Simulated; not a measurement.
# Zone-centre vibrations of BAs

BAs, cubic, space group F4̄3m (No. 216), with a = 4.732 Å. The modes were computed with LDA by density-functional perturbation theory on 4 × 4 × 4 wavevectors (a plane-wave cutoff of 420 eV and 12 × 12 × 12 k-points), at the computed lattice constants. Each line is drawn with a width of 12 cm⁻¹, chosen for the plot; the lines are those of transverse modes, and the longitudinal ones of polar modes lie higher.

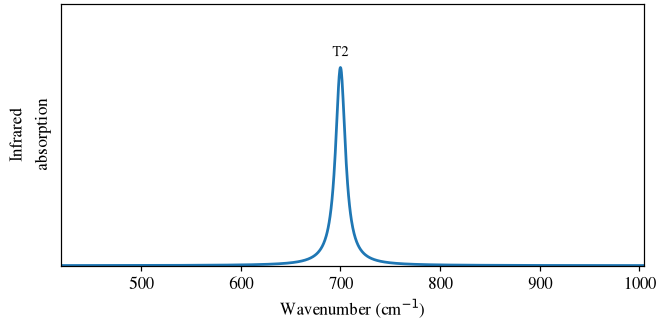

With two atoms in the primitive cell there are 3 optical modes. The two transverse ones lie at 700.0 cm⁻¹; the longitudinal one is lifted by its electric field.

Run time: 94 s on 4 threads of Arm Neoverse V2, shared host (DFPT phonons, LDA, BAs, 2 atoms, k-mesh 12×12×12, cutoff 420 eV, q-mesh 4×4×4).
